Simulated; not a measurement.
# Electron bands of Bi₂TeS₂

A single layer of Bi₂TeS₂ with a hexagonal cell, 7.1 Å from its lowest to its highest nuclei, a = 4.191 Å in the plane. The bands below were computed with PBE (a plane-wave cutoff of 420 eV and 7 × 7 × 1 k-points). Zero is the top of the valence band.

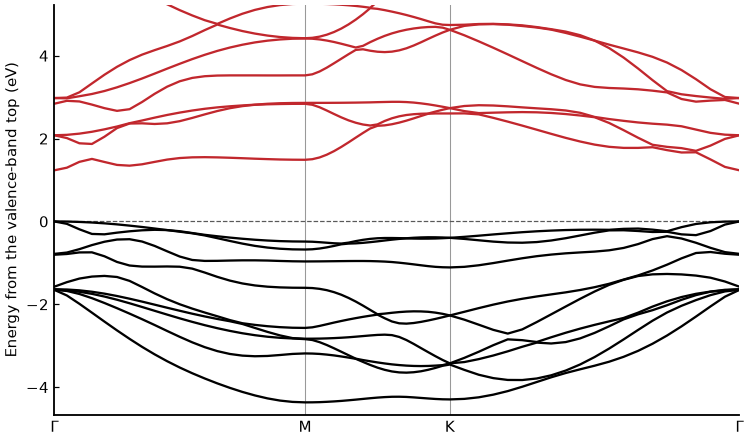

**Where on the path does the valence band peak?** At Γ.

**Where is the bottom of the conduction band?** At Γ.

**Is the gap on this path direct, and how large is it?** Direct, 1.23 eV.

PBE as a rule gives too small a gap, so the measured one is probably larger. Spin–orbit coupling is left out.

Run time: 4.6 s on 4 threads of Intel Xeon Platinum 8488C (Sapphire Rapids), shared host (SCF and bands, PBE, Bi2TeS2, 5 atoms, k-mesh 7×7×1, cutoff 420 eV).
